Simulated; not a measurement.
# Si2H6 (singlet): correlated methods under varied settings at distance Si1–H5 along a hydrogen transfer = 1.381 Å

Aim: run Si2H6 (singlet) at one geometry under a spread of methods and options, and see what each costs and gives.

Program: an electronic-structure code, Gaussian basis. Level of theory: the settings change from run to run. These are calculated values, not measurements.

7 further runs of the same task are left out: 1 for a known fault of the program, 5 that didn't finish, 1 set aside as unsound or not needed.

## 1. The system

The geometry derives from fragments relaxed apart (PBE0/def2-TZVP) and kept rigid, so it is no stationary point. A hydrogen atom is moved between rigid fragments.

8 atoms, charge 0, spin multiplicity 1.

Atoms are counted from 1 here; the program's logs count them from 0.

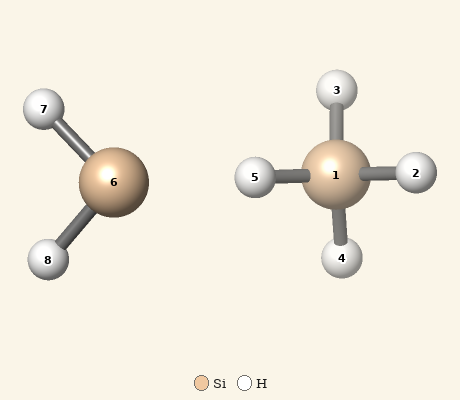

The structure; silicon light orange, hydrogen white; atoms are numbered from 1 in the order of the file.

## 2. CCSD(T) on RHF/def2-mTZVP

Contents of in.yaml:

```yaml
crystal:
  periodic: [false, false, false]
  atoms:
    - {symbol: Si, position_ang: [-1.856112, 0.028327, 0.000001]}
    - {symbol: H, position_ang: [-2.350984, 1.428035, 0.000001]}
    - {symbol: H, position_ang: [-2.350983, -0.671527, 1.212184]}
    - {symbol: H, position_ang: [-2.350984, -0.671527, -1.212182]}
    - {symbol: H, position_ang: [-0.475112, 0.028327, 0.000000]}
    - {symbol: Si, position_ang: [1.942888, 0.028327, -0.000001]}
    - {symbol: H, position_ang: [2.555068, -0.845957, 1.090012]}
    - {symbol: H, position_ang: [2.555068, -0.845957, -1.090013]}
basis:
  gaussian: {orbitals: def2-mTZVP}
magnetization: {spin_polarized: false}
correlation: {method: ccsd_t, electrons: outside_noble_gas, diis_vectors: 2}
```

On the command line:

```
dft run in.yaml --threads 1 --pin off --events-out ev --progress --plain --max-ram 2393MiB
```

Standard output (excerpt; [...] marks lines left out):

```text
Functional definition: HF
  name "HF"
  cite "Fock, Z. Phys. 61, 126 (1930) doi:10.1007/BF01340294"
  parent pbe
[...]
584 factors; integrals over basis functions are off by at most 7.2e-4 eV
[...]
mean field -15816.49088366 eV, -581.2453191721 hartree, gradient 1.5e-6 eV, S^2 0.000000; 1 other end points of the search recorded, 0 dependent functions left out; unrestricted orbitals would lower it
10 core orbitals not correlated: weight in the atoms' cores, before any rotation towards them, 1.000 or more for the frozen orbitals, at most 0.000 for the correlated occupied ones
reference -15816.49088366 eV, -581.2453191721 hartree; 7, 7 occupied and 45, 45 virtual orbitals, 584 factors
second order -4.20962710 eV of doubles, -0.00000000 eV of singles
cycle   1  -5.06865684 eV  change   -8.6e-1 eV  update   8.1e-2
[...]
cycle  14  -5.50507974 eV  change   -2.8e-6 eV  update   1.3e-5
perturbative correction -0.12210904 eV, -0.0044874246 hartree
Total energy: -15822.11807245 eV, -581.4521145457 hartree
```

Run time: 1.1 s. Hardware: 1 thread of Arm Neoverse V1, shared host.

From the report: correlation -5.6272 eV; T1 0.015; largest double amplitude 0.09.

## 3. CCSD on RHF/cc-pVDZ

Changes to in.yaml since step 2:

```diff
@@ -12,4 +12,5 @@
 basis:
-  gaussian: {orbitals: def2-mTZVP}
+  gaussian: {orbitals: cc-pVDZ, point_charges: [{charge: 1.00, position_ang: [6.232, -0.174, -0.557]}]}
 magnetization: {spin_polarized: false}
-correlation: {method: ccsd_t, electrons: outside_noble_gas, diis_vectors: 2}
+correlation: {method: ccsd, electrons: all}
+scf: {lower_state_search: full}
```

Launched as before.

Standard output (excerpt; [...] marks lines left out):

```text
Functional definition: HF
  name "HF"
  cite "Fock, Z. Phys. 61, 126 (1930) doi:10.1007/BF01340294"
  parent pbe
[...]
624 factors; integrals over basis functions are off by at most 1.3e-3 eV
[...]
mean field -15816.56081665 eV, -581.2478891619 hartree, gradient 2.2e-6 eV, S^2 0.000000; 0 other end points of the search recorded, 0 dependent functions left out; unrestricted orbitals would lower it
[...]
reference -15816.56081665 eV, -581.2478891619 hartree; 17, 17 occupied and 49, 49 virtual orbitals, 624 factors
second order -6.07452814 eV of doubles, -0.00000000 eV of singles
cycle   1  -7.19652252 eV  change    -1.1e0 eV  update   8.2e-2
[...]
cycle  11  -7.64197121 eV  change   -6.5e-6 eV  update   2.4e-5
Total energy: -15824.20278786 eV, -581.5287264241 hartree
```

Wall time 3.6 s (1 thread of Arm Neoverse V1, shared host).

From the report: correlation -7.6420 eV; T1 0.008; largest double amplitude 0.09.

## 4. BCCD on RHF/def2-mTZVP

Changes to in.yaml since step 3:

```diff
@@ -12,5 +12,4 @@
 basis:
-  gaussian: {orbitals: cc-pVDZ, point_charges: [{charge: 1.00, position_ang: [6.232, -0.174, -0.557]}]}
+  gaussian: {orbitals: def2-mTZVP}
 magnetization: {spin_polarized: false}
-correlation: {method: ccsd, electrons: all}
-scf: {lower_state_search: full}
+correlation: {method: bccd, electrons: outside_noble_gas}
```

The command is unchanged.

Standard output (excerpt; [...] marks lines left out):

```text
Functional definition: HF
  name "HF"
  cite "Fock, Z. Phys. 61, 126 (1930) doi:10.1007/BF01340294"
  parent pbe
[...]
584 factors; integrals over basis functions are off by at most 7.2e-4 eV
[...]
mean field -15816.49088366 eV, -581.2453191721 hartree, gradient 1.5e-6 eV, S^2 0.000000; 1 other end points of the search recorded, 0 dependent functions left out; unrestricted orbitals would lower it
10 core orbitals not correlated: weight in the atoms' cores, before any rotation towards them, 1.000 or more for the frozen orbitals, at most 0.000 for the correlated occupied ones
reference -15816.49088366 eV, -581.2453191721 hartree; 7, 7 occupied and 45, 45 virtual orbitals, 584 factors
second order -4.20962710 eV of doubles, -0.00000000 eV of singles
cycle   1  -5.08497041 eV  change   -8.8e-1 eV  update   8.1e-2
[...]
cycle  11  -5.49827553 eV  change    4.2e-6 eV  update   1.6e-5
Total energy: -15821.98915919 eV, -581.4473770708 hartree
```

Run time: 1.1 s. Hardware: 1 thread of Arm Neoverse V1, shared host.

From the report: correlation -5.4983 eV; largest double amplitude 0.09.

## 5. CCSDT(Q)/B on UHF/STO-3G

Changes to in.yaml since step 4:

```diff
@@ -12,4 +12,4 @@
 basis:
-  gaussian: {orbitals: def2-mTZVP}
-magnetization: {spin_polarized: false}
-correlation: {method: bccd, electrons: outside_noble_gas}
+  gaussian: {orbitals: STO-3G, fitting: {mean_field: def2-universal-jkfit}}
+magnetization: {spin_polarized: true, initial_magnetization: 0}
+correlation: {method: ccsdt_q_b, electrons: valence}
```

Same command.

Standard output (excerpt; [...] marks lines left out):

```text
Functional definition: HF
  name "HF"
  cite "Fock, Z. Phys. 61, 126 (1930) doi:10.1007/BF01340294"
  parent pbe
[...]
364 factors; integrals over basis functions are off by at most 7.5e-3 eV
[...]
mean field -15634.83850514 eV, -574.5697173897 hartree, gradient 1.2e-6 eV, S^2 0.095530; 5 other end points of the search recorded, 0 dependent functions left out
determinant -15634.83850514 eV, -574.5697173897 hartree, with singles and doubles -15638.15930798 eV, -574.6917546431 hartree
determinant -15632.45207240 eV, -574.4820176041 hartree, with singles and doubles -15636.16387880 eV, -574.6184239732 hartree
determinant -15634.83265806 eV, -574.5695025135 hartree, with singles and doubles -15638.16594040 eV, -574.6919983800 hartree
determinant -15634.83850514 eV, -574.5697173897 hartree, with singles and doubles -15638.16541838 eV, -574.6919791963 hartree
determinant -15634.83265806 eV, -574.5695025135 hartree, with singles and doubles -15638.16560524 eV, -574.6919860631 hartree
10 core orbitals not correlated: weight in the atoms' cores, before any rotation towards them, 1.000 or more for the frozen orbitals, at most 0.000 for the correlated occupied ones
reference -15634.83265806 eV, -574.5695025135 hartree; 7, 7 occupied and 7, 7 virtual orbitals, 364 factors
second order -2.17920476 eV of doubles, -0.00000000 eV of singles
cycle   1  -2.89746036 eV  change   -7.2e-1 eV  update   7.6e-2
[...]
cycle  13  -3.35330601 eV  change   -1.2e-6 eV  update   6.6e-7
perturbative correction -0.00131675 eV, -0.0000483896 hartree
Total energy: -15638.18728082 eV, -574.6927826260 hartree
```

It took 4.8 s on 1 thread of Arm Neoverse V1, shared host.

From the report: ⟨S²⟩ of the determinant 0.000 (pure singlet: 0.00); correlation -3.3546 eV; T1 0.006; largest double amplitude 0.11.

## 6. The runs in one table

```
                                      level         correlated  functions  energy (eV)   time
                  CCSD(T) on RHF/def2-mTZVP  outside noble gas         62  -15822.1181  1.1 s
CCSD on RHF/cc-pVDZ (beside a point charge)                all         66  -15824.2028  3.6 s
                     BCCD on RHF/def2-mTZVP  outside noble gas         62  -15821.9892  1.1 s
                   CCSDT(Q)/B on UHF/STO-3G            valence         24  -15638.1873  4.8 s
```

## 7. What came out

| quantity | value |
| --- | --- |
| runs | 4 |
| quickest | CCSD(T) on RHF/def2-mTZVP, 1.1 s |
| slowest | CCSDT(Q)/B on UHF/STO-3G, 4.8 s |

In words: Total energies in different bases, with other cores or another treatment of relativity can't be set against each other. CCSDT(Q)/B on UHF/STO-3G took 5 times as long as CCSD(T) on RHF/def2-mTZVP; the jobs differ in more than the method.
